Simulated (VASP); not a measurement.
# Neighbours in NiSb, shell by shell

NiSb in the hexagonal space group P6₃/mmc; a = 3.916 Å and c = 5.109 Å. Cell and atoms were relaxed with r²SCAN with rVV10 dispersion in VASP.

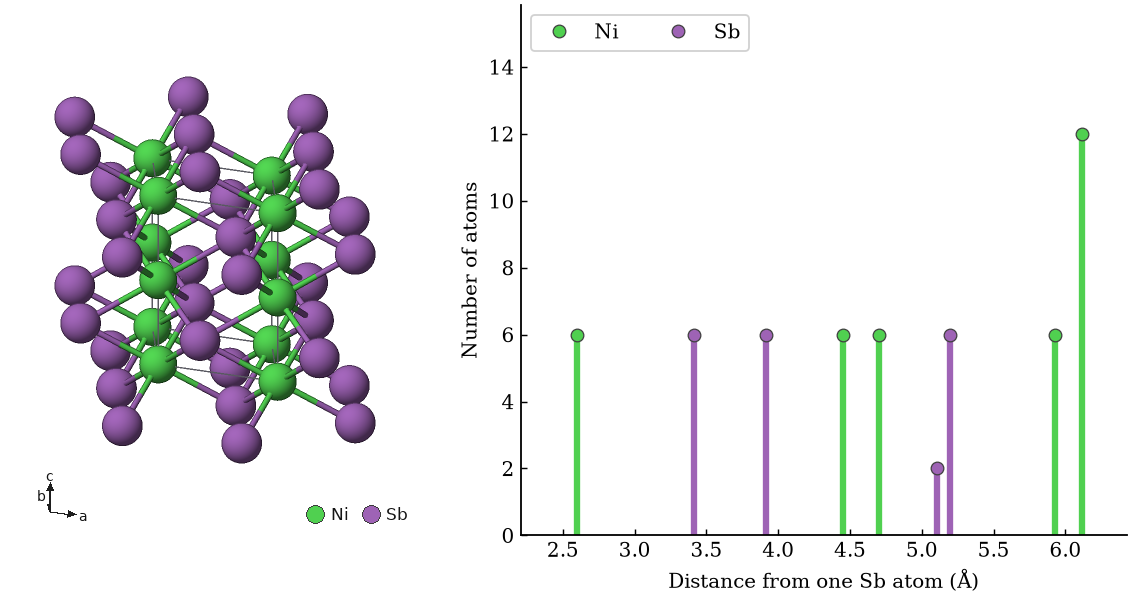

Counting outward from one Sb, the atoms come in shells: 6 Ni at 2.60 Å, 6 Sb at 3.41 Å, 6 Sb at 3.92 Å and 6 Ni at 4.45 Å. A pair distribution function has its peaks at these distances, each broadened by the atoms' motion. The nearest other Sb atoms lie 3.41 Å away, 1.31 times as far as the first shell.

| distance (Å) | element | atoms |
| --- | --- | --- |
| 2.597 | Ni | 6 |
| 3.411 | Sb | 6 |
| 3.916 | Sb | 6 |
| 4.449 | Ni | 6 |
| 4.699 | Ni | 6 |
| 5.109 | Sb | 2 |
| 5.194 | Sb | 6 |
| 5.927 | Ni | 6 |
| 6.117 | Ni | 12 |

The run (VASP, cell relaxation, r2SCAN+rVV10, spin-polarised, NiSb, 4 atoms, k-mesh 7×7×5, cutoff 400 eV) took 7.1 min on 8 MPI ranks of Intel Xeon Platinum 8488C (Sapphire Rapids), shared host.
